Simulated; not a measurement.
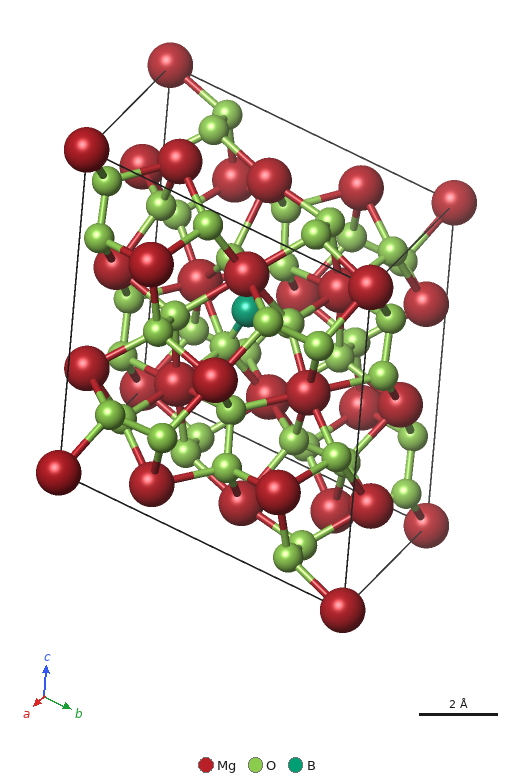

The structure as given in the input (ball-and-stick view of the cell of the calculation, seen slightly off an axis). An atom can appear more than once, as a periodic image.

# Single-point calculation, with input and output: Mg$_{16}$BO$_{32}$ (charge +1) (part 1 of 3)

Mg$_{16}$BO$_{32}$ (defect cell, 49 atoms in the cell, total charge +1), computed with DFT PBE, scalar-relativistic, plane waves, PAW, spin-polarised.

The structure derives from a Materials Project entry.

### Input
```yaml
crystal:
  lattice:
    - [-4.828612, 4.828612, 4.828612]
    - [4.828612, -4.828612, 4.828612]
    - [4.828612, 4.828612, -4.828612]
  atoms:
    - { symbol: Mg, position: [0.4872546404, 0.2389713122, 0.2419415928] }
    - { symbol: Mg, position: [0.0009522222, 0.7456073065, 0.2567665196] }
    - { symbol: Mg, position: [-0.0030972189, 0.2489272746, 0.7500550943] }
    - { symbol: Mg, position: [0.5093036204, 0.7709227019, 0.7649393687] }
    - { symbol: Mg, position: [0.7470235616, 0.2508562456, 0.0044842554] }
    - { symbol: Mg, position: [0.2530218426, 0.744166041, 0.0030283833] }
    - { symbol: Mg, position: [0.2036231438, 0.2142374422, 0.4743304315], spin: 0.2 }
    - { symbol: Mg, position: [0.7529605821, 0.7534814544, 0.5039876959] }
    - { symbol: Mg, position: [0.739746762, -0.0041261246, 0.2530359151] }
    - { symbol: Mg, position: [0.2467095456, 0.4910007692, 0.246209825] }
    - { symbol: Mg, position: [0.2541140476, -0.0013672715, 0.7517303543] }
    - { symbol: Mg, position: [0.7862510472, 0.5204785319, 0.7808200137] }
    - { symbol: Mg, position: [-0.0010216302, -0.0021438276, -0.0012281693] }
    - { symbol: Mg, position: [0.498529639, 0.494664553, -0.0155497736] }
    - { symbol: Mg, position: [0.4989020239, 0.0032285428, 0.5064514611] }
    - { symbol: Mg, position: [-0.0063989288, 0.4981259807, 0.4970759035] }
    - { symbol: O, position: [-0.0270646505, 0.1483193931, 0.2347768207] }
    - { symbol: O, position: [0.4992264235, 0.6548160433, 0.2482920663] }
    - { symbol: O, position: [0.5011065334, 0.1374060878, 0.7549776984], spin: -0.58 }
    - { symbol: O, position: [0.0107862581, 0.6647477878, 0.7533114091] }
    - { symbol: O, position: [0.1575481494, 0.2457064875, -0.0080205319] }
    - { symbol: O, position: [0.6641871509, 0.7552095454, 0.0088898305] }
    - { symbol: O, position: [0.6627363087, 0.2576876043, 0.5074732027] }
    - { symbol: O, position: [0.1611828655, 0.7454633628, 0.5010672203] }
    - { symbol: O, position: [0.241480807, -0.0167245542, 0.1550615443] }
    - { symbol: O, position: [0.7459343358, 0.4993184181, 0.1612002545] }
    - { symbol: O, position: [0.7503574815, 0.0021747576, 0.6620507106] }
    - { symbol: O, position: [0.2422508599, 0.5023154337, 0.6553132055] }
    - { symbol: O, position: [0.5870192325, 0.0889796191, 0.0955750901] }
    - { symbol: O, position: [0.0910042257, 0.5878068271, 0.0936288125] }
    - { symbol: O, position: [0.0841387207, 0.0842059343, 0.595121714] }
    - { symbol: O, position: [0.642343074, 0.6418445658, 0.6425179247], spin: 0.2 }
    - { symbol: O, position: [0.357904162, 0.3568325415, 0.3748886786], spin: 0.2 }
    - { symbol: O, position: [0.9085110233, 0.9089170758, 0.4116963197] }
    - { symbol: O, position: [0.9132031331, 0.4080301778, 0.9174365589] }
    - { symbol: O, position: [0.4104909748, 0.9103873081, 0.9184128651] }
    - { symbol: O, position: [0.2448246918, -0.0106621716, 0.3361339674] }
    - { symbol: O, position: [0.7409242928, 0.4958002409, 0.3372227958] }
    - { symbol: O, position: [0.7579148768, 0.0135285671, 0.845035592] }
    - { symbol: O, position: [0.2484595049, 0.4952364653, 0.8328282543] }
    - { symbol: O, position: [0.3387775691, 0.2512702198, -0.0046024897] }
    - { symbol: O, position: [0.8471106232, 0.7591121983, 0.0210651965] }
    - { symbol: O, position: [0.8372476519, 0.2509560615, 0.5011748893] }
    - { symbol: O, position: [0.3377998244, 0.7421107143, 0.4995523108] }
    - { symbol: O, position: [-0.0059856352, 0.3370030819, 0.2494546114] }
    - { symbol: O, position: [0.4966162942, 0.8346424919, 0.2548152939] }
    - { symbol: O, position: [0.4929166414, 0.3873141018, 0.6958966684], spin: -0.1 }
    - { symbol: O, position: [0.0121838469, 0.8434109564, 0.7549645775] }
    - { symbol: B, position: [0.4946028396, 0.461629133, 0.5672618814], spin: 0.2 }
magnetization:
  spin_polarized: true
total_charge: 1
basis:
  ecutwfc: 420
  fft_grid_basis: typed
kpoints:
  mp_grid: { grid: [2, 2, 2] }
hamiltonian:
  xc: pbe
  pseudopotentials: { kind: paw }
scf:
  occupations: { method: gaussian, width: 0.05 }
output:
  forces: true
  stress: false
  eigenvalues: true
  bader: true
  write_density: true
  volumetric_format: npy
  populations: true
```

Command:
```bash
dft run input.yaml --threads 4 --pin off --max-ram 10240MiB --backend cpu --events-out ev --progress --plain --runs-dir out
```

### What the program printed
```
Engine: dft, aarch64-unknown-linux-gnu
Pseudopotentials: kind: paw
Pseudopotential: Mg, paw, valence charge 10, recommended cutoff 420 eV (normal), Mg.paw
Pseudopotential: O, paw, valence charge 6, recommended cutoff 420 eV (normal), O.paw
Pseudopotential: B, paw, valence charge 3, recommended cutoff 420 eV (normal), B.paw
Functional definition: PBE
  parameter kappa = 0.804
  parameter beta = 0.06672455060314922
  exchange = pbe_x(kappa = kappa, mu = beta*pi^2/3)
  correlation = pbe_c(beta = beta)
Crystal: 49 atoms, lattice volume = 450.326 Å³
Basis set: ecut = 420 eV, 8781 PW (Γ), exchange–correlation on 120×120×120 points (8 copies of the dense FFT grid, shifted against one another)
Bands: 227, of which v1, the nominal top of the filled ones, is band 177 counted from 1 (176 counted from 0)
Symmetry: 1 space group operations
Space group: P1 (ITA 1), of the structure as read, at distance tolerance 7.7e-5 Å
Magnetic group: BNS 1.1 (UNI 1), of the structure as read, at distance tolerance 7.7e-5 Å
k-points: 8
Non-local potential: Mg, projectors of the file, l = 0: 3, l = 1: 2, l = 2: 1
Non-local potential: O, projectors of the file, l = 0: 2, l = 1: 2, l = 2: 1
Non-local potential: B, projectors of the file, l = 0: 2, l = 1: 2, l = 2: 1
PAW form: soft (Blöchl's): semilocal exchange-correlation on the pseudo side does not see the compensation charge
PAW one-centre angular grid: Mg, 110 points (default); XC on 64 Gauss nodes
PAW one-centre angular grid: O, 110 points (default); XC on 64 Gauss nodes
PAW one-centre angular grid: B, 110 points (default); XC on 64 Gauss nodes
Initial density: superposition of atomic densities (chi_scale 0.1, normalization cell, long waves kept (reshape's long-wave potential 0.07 eV rms))
Starting moments: Σ|m| = 1.48 μB on 6 of 49 sites
Initial wavefunctions: pseudopotential atomic-orbital guess
Functional: x = pbe(κ = 0.804, μ = 0.2195149727645171), c = pbe(β = 0.06672455060314922)
SCF iter   1: F=—  HF=-49126.167798 eV  |F-HF|=—  |Δ(HF+E_count)|=         —  Δρ=7.32e-2 (↑7.32e-2 ↓7.30e-2)  dr2=5.92e1  dr2_m=3.83e-1  M=-0.085 μB ∫|m|=0.270 μB  β_m=0.30  ethr=3.10e-3  ⟨swp⟩=6.0  Hψ=13225  notcnv=0  defer=18
preconditioner: auto → Kerker (q_TF=auto, 2.621 Å⁻¹)  [metal: Δε(μ)=0.005 eV  Ē_g=15.866 eV  σ=0.050 eV  W_gap=0.06  n_scr=140 (ndim 8)  ℏωp=26.3 eV  f_vac=0.000  D(μ)=25.69/eV (n_scr^D=248)]
spin=Collinear: Kerker preconditioning applied to the charge; magnetization (m = ρ↑ − ρ↓) channel mixes plain (no charge-response kernel on spin).
SCF iter   2: F=—  HF=-49116.372971 eV  |F-HF|=—  |Δ(HF+E_count)|=    9.79e0  Δρ=5.27e-2 (↑5.27e-2 ↓5.27e-2)  dr2=2.80e1  dr2_m=2.22e-1  M=-0.661 μB ∫|m|=0.804 μB  β_m=0.30  ethr=3.10e-3  ⟨swp⟩=2.0  Hψ=5844  notcnv=0  defer=684
SCF iter   3: F=—  HF=-49108.828464 eV  |F-HF|=—  |Δ(HF+E_count)|=    7.54e0  Δρ=2.53e-2 (↑2.46e-2 ↓2.53e-2)  dr2=8.65e0  dr2_m=1.05e-1  M=-0.763 μB ∫|m|=0.859 μB  β_m=0.30  ethr=3.10e-3  ⟨swp⟩=2.0  Hψ=6853  notcnv=0  defer=682
SCF iter   4: F=—  HF=-49106.646127 eV  |F-HF|=—  |Δ(HF+E_count)|=    2.18e0  Δρ=1.26e-2 (↑1.26e-2 ↓1.11e-2)  dr2=1.49e0  dr2_m=1.25e-1  M=-0.760 μB ∫|m|=0.910 μB  β_m=0.30  ethr=2.44e-3  ⟨swp⟩=3.1  Hψ=6898  notcnv=0  defer=674
SCF iter   5: F=—  HF=-49106.401194 eV  |F-HF|=—  |Δ(HF+E_count)|=   2.45e-1  Δρ=7.93e-3 (↑6.66e-3 ↓7.93e-3)  dr2=5.39e-1  dr2_m=9.11e-2  M=-0.938 μB ∫|m|=1.021 μB  β_m=0.30  ethr=4.20e-4  ⟨swp⟩=3.4  Hψ=5899  notcnv=0  defer=674
SCF iter   6: F=—  HF=-49106.400869 eV  |F-HF|=—  |Δ(HF+E_count)|=   3.26e-4  Δρ=5.83e-3 (↑5.83e-3 ↓5.77e-3)  dr2=2.42e-1  dr2_m=7.17e-2  M=-0.945 μB ∫|m|=1.035 μB  β_m=0.30  ethr=1.52e-4  ⟨swp⟩=2.5  Hψ=3652  notcnv=0  defer=679
SCF iter   7: F=—  HF=-49106.424335 eV  |F-HF|=—  |Δ(HF+E_count)|=   2.35e-2  Δρ=3.81e-3 (↑3.81e-3 ↓3.62e-3)  dr2=5.40e-2  dr2_m=4.44e-2  M=-0.932 μB ∫|m|=1.042 μB  β_m=0.30  ethr=6.83e-5  ⟨swp⟩=2.5  Hψ=6171  notcnv=0  defer=691
SCF iter   8: F=—  HF=-49106.439320 eV  |F-HF|=—  |Δ(HF+E_count)|=   1.50e-2  Δρ=3.04e-3 (↑3.04e-3 ↓2.74e-3)  dr2=2.70e-2  dr2_m=3.03e-2  M=-0.971 μB ∫|m|=1.068 μB  β_m=0.30  ethr=1.53e-5  ⟨swp⟩=2.0  Hψ=4476  notcnv=0  defer=691
SCF iter   9: F=—  HF=-49106.449063 eV  |F-HF|=—  |Δ(HF+E_count)|=   9.74e-3  Δρ=2.43e-3 (↑2.43e-3 ↓2.12e-3)  dr2=1.64e-2  dr2_m=1.93e-2  M=-0.983 μB ∫|m|=1.082 μB  β_m=0.30  ethr=7.61e-6  ⟨swp⟩=2.0  Hψ=4156  notcnv=0  defer=691
SCF iter  10: F=—  HF=-49106.453475 eV  |F-HF|=—  |Δ(HF+E_count)|=   4.41e-3  Δρ=1.77e-3 (↑1.58e-3 ↓1.77e-3)  dr2=4.84e-3  dr2_m=1.09e-2  M=-0.982 μB ∫|m|=1.088 μB  β_m=0.30  ethr=4.64e-6  ⟨swp⟩=2.1  Hψ=4524  notcnv=0  defer=691
Mixer restart at iter 10: flushing history
spin-set hold released at iteration 10 (site moments contracting): the magnetisation degrees of freedom join the quasi-Newton model from the next iteration; the mixer history was flushed
SCF iter  11: F=—  HF=-49106.456465 eV  |F-HF|=—  |Δ(HF+E_count)|=   2.99e-3  Δρ=1.47e-3 (↑1.47e-3 ↓1.31e-3)  dr2=4.74e-3  dr2_m=7.67e-3  M=-0.994 μB ∫|m|=1.099 μB  β_m=0.65  ethr=1.37e-6  ⟨swp⟩=2.0  Hψ=4253  notcnv=0  defer=691
SCF iter  12: F=—  HF=-49106.461112 eV  |F-HF|=—  |Δ(HF+E_count)|=   4.65e-3  Δρ=6.00e-4 (↑6.00e-4 ↓5.69e-4)  dr2=3.15e-3  dr2_m=1.15e-3  M=-1.009 μB ∫|m|=1.119 μB  β_m=0.82  ethr=1.34e-6  ⟨swp⟩=2.0  Hψ=4507  notcnv=0  defer=691
SCF iter  13: F=—  HF=-49106.461421 eV  |F-HF|=—  |Δ(HF+E_count)|=   3.09e-4  Δρ=2.63e-4 (↑2.63e-4 ↓2.31e-4)  dr2=2.82e-3  dr2_m=1.30e-5  M=-1.026 μB ∫|m|=1.136 μB  β_m=0.81  ethr=8.89e-7  ⟨swp⟩=2.0  Hψ=4733  notcnv=0  defer=691
SCF iter  14: F=—  HF=-49106.461132 eV  |F-HF|=—  |Δ(HF+E_count)|=   2.89e-4  Δρ=1.83e-4 (↑1.51e-4 ↓1.83e-4)  dr2=1.10e-3  dr2_m=3.87e-6  M=-1.018 μB ∫|m|=1.133 μB  β_m=0.77  ethr=7.96e-7  ⟨swp⟩=2.0  Hψ=4038  notcnv=0  defer=691
SCF iter  15: F=—  HF=-49106.460983 eV  |F-HF|=—  |Δ(HF+E_count)|=   1.49e-4  Δρ=1.31e-4 (↑1.31e-4 ↓8.97e-5)  dr2=3.30e-4  dr2_m=1.32e-5  M=-1.023 μB ∫|m|=1.135 μB  β_m=0.82  ethr=3.09e-7  ⟨swp⟩=2.0  Hψ=4480  notcnv=0  defer=691
SCF iter  16: F=—  HF=-49106.460936 eV  |F-HF|=—  |Δ(HF+E_count)|=   4.65e-5  Δρ=7.21e-5 (↑7.21e-5 ↓5.81e-5)  dr2=1.12e-4  dr2_m=1.98e-6  M=-1.021 μB ∫|m|=1.135 μB  β_m=0.78  ethr=9.32e-8  ⟨swp⟩=2.0  Hψ=4319  notcnv=0  defer=691
SCF iter  17: F=—  HF=-49106.460918 eV  |F-HF|=—  |Δ(HF+E_count)|=   1.83e-5  Δρ=3.21e-5 (↑3.21e-5 ↓3.07e-5)  dr2=3.05e-5  dr2_m=1.92e-7  M=-1.022 μB ∫|m|=1.135 μB  β_m=0.77  ethr=3.18e-8  ⟨swp⟩=2.0  Hψ=4536  notcnv=0  defer=691
SCF iter  18: F=—  HF=-49106.461586 eV  |F-HF|=—  |Δ(HF+E_count)|=   6.69e-4  Δρ=1.29e-5 (↑1.23e-5 ↓1.29e-5)  dr2=5.95e-6  dr2_m=6.71e-8  M=-1.022 μB ∫|m|=1.135 μB  β_m=0.87  ethr=8.62e-9  ⟨swp⟩=2.2  Hψ=4296  notcnv=0  defer=691
SCF iter  19: F=—  HF=-49106.461586 eV  |F-HF|=—  |Δ(HF+E_count)|=   7.15e-7  Δρ=1.22e-5 (↑1.22e-5 ↓1.02e-5)  dr2=3.21e-6  dr2_m=3.32e-8  M=-1.022 μB ∫|m|=1.135 μB  β_m=0.79  ethr=1.68e-9  ⟨swp⟩=2.0  Hψ=4528  notcnv=0  defer=691
SCF iter  20: F=—  HF=-49106.461585 eV  |F-HF|=—  |Δ(HF+E_count)|=   5.14e-7  Δρ=3.96e-6 (↑3.96e-6 ↓3.85e-6)  dr2=3.81e-7  dr2_m=1.31e-8  M=-1.022 μB ∫|m|=1.135 μB  β_m=0.83  ethr=9.06e-10  ⟨swp⟩=2.0  Hψ=4566  notcnv=0  defer=691
SCF iter  21: F=—  HF=-49106.461585 eV  |F-HF|=—  |Δ(HF+E_count)|=   2.48e-8  Δρ=2.77e-6 (↑2.77e-6 ↓2.70e-6)  dr2=1.70e-7  dr2_m=4.24e-9  M=-1.022 μB ∫|m|=1.135 μB  β_m=0.81  ethr=1.08e-10  ⟨swp⟩=2.0  Hψ=4596  notcnv=0  defer=691
SCF iter  22: F=-49106.461585 eV  HF=-49106.461585 eV  |F-HF|=4.03e-8  |Δ(HF+E_count)|=   1.07e-8  Δρ=1.62e-6 (↑1.62e-6 ↓1.35e-6)  dr2=5.37e-8  dr2_m=1.40e-9  M=-1.022 μB ∫|m|=1.135 μB  ethr=2.82e-11  ⟨swp⟩=12.4  Hψ=17785  notcnv=0
SCF 1 converged in 22 iterations: F = -49106.461585 eV  dr2 = 5.37e-8
  greatest PAW one-centre occupation: 1.000 electrons in one spin orbital (limit 2), on the Mg atom at site 6 (counted from 0), in its partial waves of l = 0
```

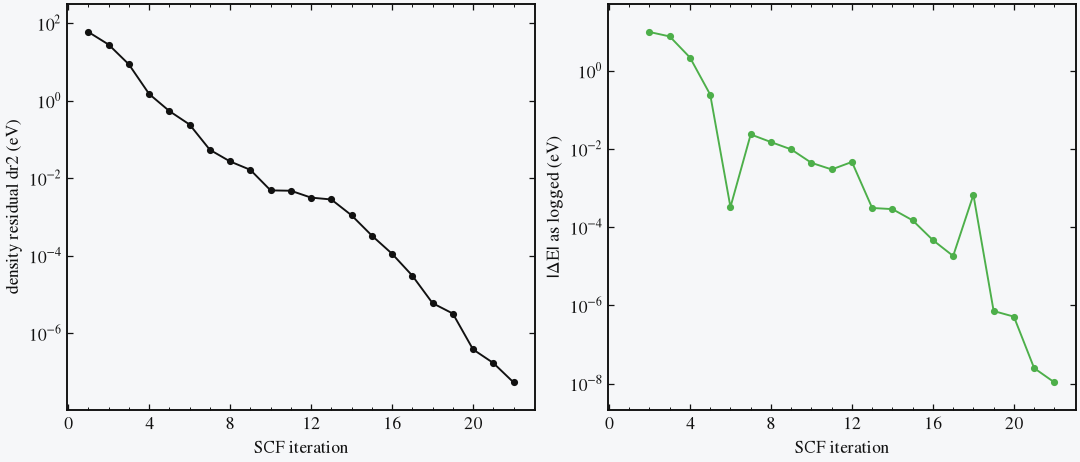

Convergence of the self-consistent field: density residual dr2 and size of the energy change against the SCF iteration. The residual falls at every step.

```
SCF converged after 22 iterations
Magnetization: -1.0221 μB (176.4890 up, 177.5110 down)
Absolute magnetization: 1.1374 μB (∫|ρ↑−ρ↓|, with the PAW one-centre terms)
Spin contamination: 0.1624 ħ² per cell (⟨S²⟩ above its minimum at these occupations)
```

Timing: the run behind this (49 atoms in its input) took 5.1 min of wall time on 4 threads of Arm Neoverse N1, with a peak memory of 2.7 GiB. The host was shared with other jobs. The program was a development build.
